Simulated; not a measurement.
# FePt (P4/mmm): cell relaxations under several functionals from a Python script

Aim: cell relaxations under several functionals, for FePt (P4/mmm), run from a script.

Computed with the Python package of the program. The levels of theory stand in the script.

### 1 The system

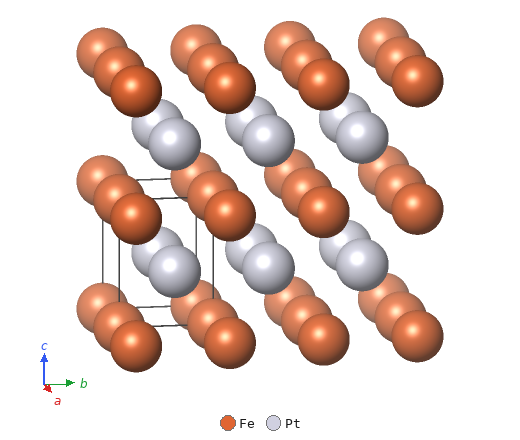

The starting structure, viewed slightly off an axis; iron orange, platinum light grey. 2×3×2 cells are drawn. Atoms on cell faces are repeated.

POSCAR_fept, read by the script:

```text
FePt
1.0
   2.72350000    0.00000000    0.00000000
   0.00000000    2.72350000    0.00000000
   0.00000000    0.00000000    3.72000000
Fe Pt
1 1
Direct
   0.00000000    0.00000000    0.00000000
   0.50000000    0.50000000    0.50000000
```

### 2 The code

run_lattice.py

```python
'''How the lattice of FePt depends on the functional.'''

from dataclasses import dataclass

import dft as az
from ase.io import read
import numpy as np


@dataclass
class RunConfig:
    kmesh: tuple[int, ...] = (10, 10, 7)
    occupations: str = 'fermi_dirac'
    width_ev: float = 0.1
    force_tol: float = 0.05


settings = RunConfig()

def edges_and_angles(cell):
    cell = np.asarray(cell)
    a, b, c = np.linalg.norm(cell, axis=1)
    cosines = cell[1] @ cell[2] / (b * c), cell[0] @ cell[2] / (a * c), cell[0] @ cell[1] / (a * b)
    return (a, b, c, *np.degrees(np.arccos(cosines)))

atoms = read('POSCAR_fept', format='vasp')
fept = az.Crystal.from_ase(atoms).moments(Fe=3.5)

setup = (
    fept.calculation()
    .kpoints(mesh=settings.kmesh)  # sampling of the Brillouin zone
    .occupations(settings.occupations, width=settings.width_ev)  # smearing steadies the SCF of a metal
    .spin(az.SpinTreatment.COLLINEAR)  # spin-polarised run
    .relax(cell=True, force_tolerance=settings.force_tol)  # relax until the tolerances are met
)

levels = [('lda', 'none'), ('pbesol', 'none'), ('pbe', 'none'), ('r2scan', 'd4')]
print('level            a       b       c    alpha   beta  gamma  V/atom  steps')
for name, dispersion in levels:
    seen = []
    run = setup.functional(name, dispersion=dispersion).session().plan()
    outcome = run.execute(on_event=lambda e: seen.append(e) if e['event'] == 'relax_step' else None)
    cell = outcome.lattice.cell_ang
    label = name if dispersion == 'none' else f'{name}+{dispersion}'
    print('{:13s} {:7.4f} {:7.4f} {:7.4f} {:6.2f} {:6.2f} {:6.2f}'.format(label, *edges_and_angles(cell)), f'{abs(np.linalg.det(cell)) / len(outcome.lattice.sites):7.3f} {len(seen):5d}')
```

### 3 What the engine is handed

The package turns the script's settings into the engine's input (first run):

```yaml
crystal:
  lattice:
    - [2.7235, 0.0, 0.0]
    - [0.0, 2.7235, 0.0]
    - [0.0, 0.0, 3.72]
  atoms:
    - { symbol: Fe, position: [0.0, 0.0, 0.0] }
    - { symbol: Pt, position: [0.5, 0.5, 0.5] }
kpoints:
  mp_grid:
    grid: [10, 10, 7]
hamiltonian:
  xc: lda
  dispersion: none
magnetization:
  spin_polarized: true
  per_species:
    Fe: 3.5
scf:
  occupations:
    method: fermi_dirac
    width: 0.1
relax:
  f_tol: 0.05
  cell: {}
```

### 4 Running it

Command:

```bash
$ python run_lattice.py
```

The program printed:

```text
level            a       b       c    alpha   beta  gamma  V/atom  steps
DeckWarning: basis.ecutwfc = 420 eV, auto-derived from the records' recommended cutoffs: set by Fe (normal level)
lda            2.6669  2.6669  3.6635  90.00  90.00  90.00  13.028     7
pbesol         2.6948  2.6948  3.6987  90.00  90.00  90.00  13.430     5
pbe            2.7367  2.7367  3.7481  90.00  90.00  90.00  14.035     5
DeckWarning: basis.ecutwfc = 500 eV, auto-derived from the records' recommended cutoffs: set by Fe (their level for a meta-GGA)
r2scan+d4      2.7322  2.7322  3.7036  90.00  90.00  90.00  13.823     5
```

(Warnings from the package without file and line.)

Run time: 5.7 min. Hardware: 1 thread of Arm Neoverse N1, shared host; peak memory 0.62 GiB.

A comment line of the script is reworded here; the code is as run.

### 5 Run by run

From the records of these 4 runs:

```csv
run,functional,dispersion,energy (eV/atom),final volume (Å³/atom),moment (μB/cell),SCF cycles in all,CPU time (s)
1,lda,none,-8332.6330,13.03,3.10,62,81
2,pbesol,none,-8416.5454,13.43,3.23,45,61
3,pbe,none,-8501.9907,14.04,3.32,42,57
4,r2scan,d4,-8511.8694,13.82,3.59,51,140
```

Energies are free energies F = E - TS of the smeared occupations. Totals under unlike functionals or potentials can't be compared directly.

### 6 The relaxation of run 1, step by step

The steps of the relaxation:

| step | E - E(step 1) (eV/cell) | largest force component (eV/Å) | pressure (GPa) | volume (Å³) |
| --- | --- | --- | --- | --- |
| 1 | 0.0000 | 0.0000 | -12.56 | 27.59 |
| 2 | -0.0459 | 0.0000 | 8.01 | 25.28 |
| 3 | -0.0645 | 0.0000 | -0.71 | 26.13 |
| 4 | -0.0647 | 0.0000 | -0.03 | 26.06 |
| 5 | -0.0640 | 0.0000 | -0.05 | 26.06 |
| 6 | -0.0640 | 0.0000 | 0.00 | 26.06 |
| 7 | -0.0640 | 0.0000 | 0.00 | 26.06 |

Step 1 is the start. Steps 5, 7 each repeat the geometry before them on a plane-wave basis chosen anew, so the energy can jump there without any move.

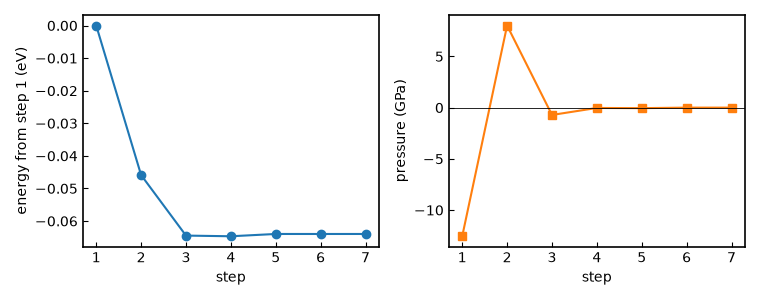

Energy and pressure along the relaxation.

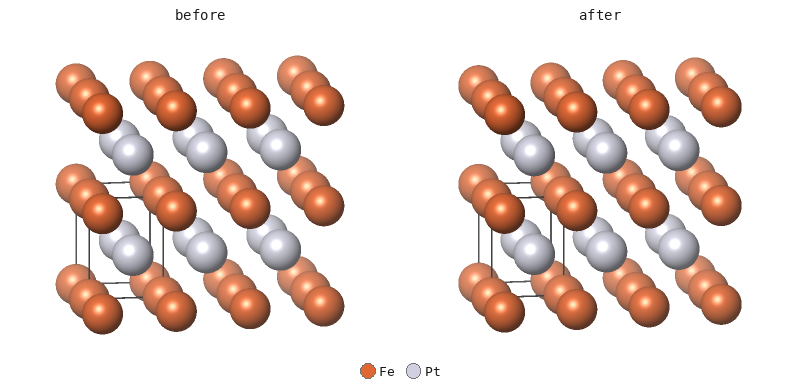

The structure before (left) and after (right) the relaxation, drawn at the same scale. The change is too small to see at this scale.

|  | before | after | change |
| --- | --- | --- | --- |
| a (Å) | 2.724 | 2.667 | -2.1 % |
| b (Å) | 2.724 | 2.667 | -2.1 % |
| c (Å) | 3.720 | 3.663 | -1.5 % |
| volume (Å³/atom) | 13.80 | 13.03 | -5.6 % |
| shortest distance (Å) | 2.677 | 2.629 | -1.8 % |
| space group (0.01 Å) | P4/mmm | P4/mmm | same |

Forces and stress were held to the start's 16 operations: a distortion of lower symmetry was not tested.

### 7 The relaxation of run 4, step by step

Relaxation path:

```
step  energy from step 1 (eV/cell)  largest force component (eV/Å)  pressure (GPa)  volume (Å³)
   1                        0.0000                          0.0000            0.46        27.59
   2                       -0.0005                          0.0000           -0.31        27.69
   3                       -0.0006                          0.0000            0.07        27.64
   4                       -0.0006                          0.0000            0.00        27.65
   5                       -0.0007                          0.0000            0.00        27.65
```

Step 1 is the start. Step 5 repeats the geometry before it on a plane-wave basis chosen anew for that cell, so its energy need not be comparable with the rows above.

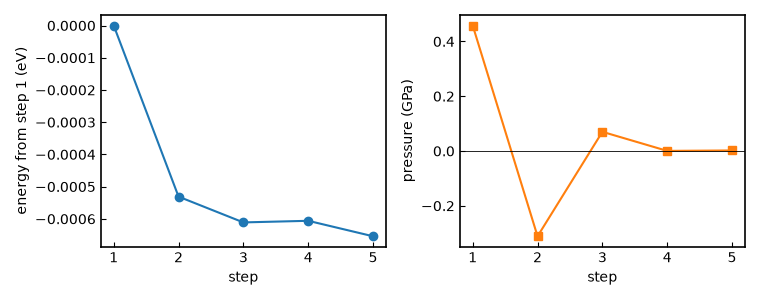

Energy and pressure along the relaxation.

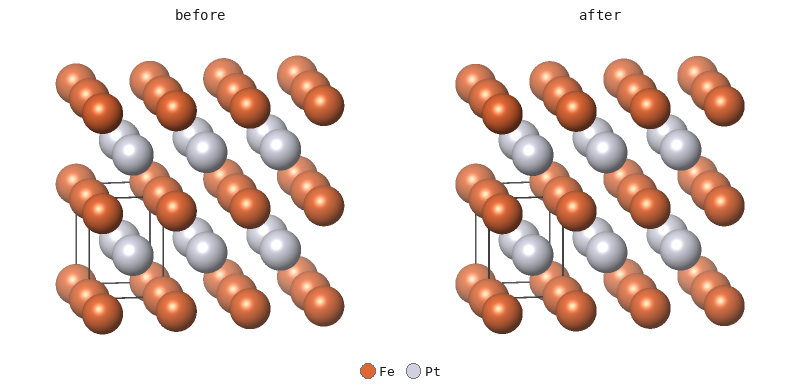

Before and after, at one scale. The change is too small to see at this scale.

|  | before | after | change |
| --- | --- | --- | --- |
| a (Å) | 2.724 | 2.732 | +0.3 % |
| b (Å) | 2.724 | 2.732 | +0.3 % |
| c (Å) | 3.720 | 3.704 | -0.4 % |
| volume (Å³/atom) | 13.80 | 13.82 | +0.2 % |
| shortest distance (Å) | 2.677 | 2.676 | 0.0 % |
| space group (0.01 Å) | P4/mmm | P4/mmm | same |

The run keeps the 16 symmetry operations of the start, so it could not have lowered the symmetry.

### 8 Outcome

| quantity | value |
| --- | --- |
| runs compared | 4 |
| relaxed volume | 13.03 (lda) to 14.04 Å³/atom (pbe) |

From smallest to largest: LDA (13.03 Å³ an atom, -5.6 % against the start), PBEsol (13.43 Å³ an atom, -2.7 % against the start), r2SCAN+D4 (13.82 Å³ an atom, +0.2 % against the start) and PBE (14.04 Å³ an atom, +1.7 % against the start). The spread is 7.7 % in volume. In run 1, the volume shrank by 5.6 % over 4 moves, and the space group stayed P4/mmm. In run 4, over 3 moves the cell grew by 0.2 % in volume, and the space group stayed P4/mmm. Notes:
- Forces vanish by symmetry, so the ions can't move, and the end may be a saddle.
- For a metal this k-point mesh is coarse: on a finer one energies can move by several to tens of meV an atom and pressures by half a GPa or more, differences at one mesh by less.
- Spin-orbit coupling, which matters for elements this heavy, is left out.
- r2SCAN tends to overestimate the moments of itinerant magnets.
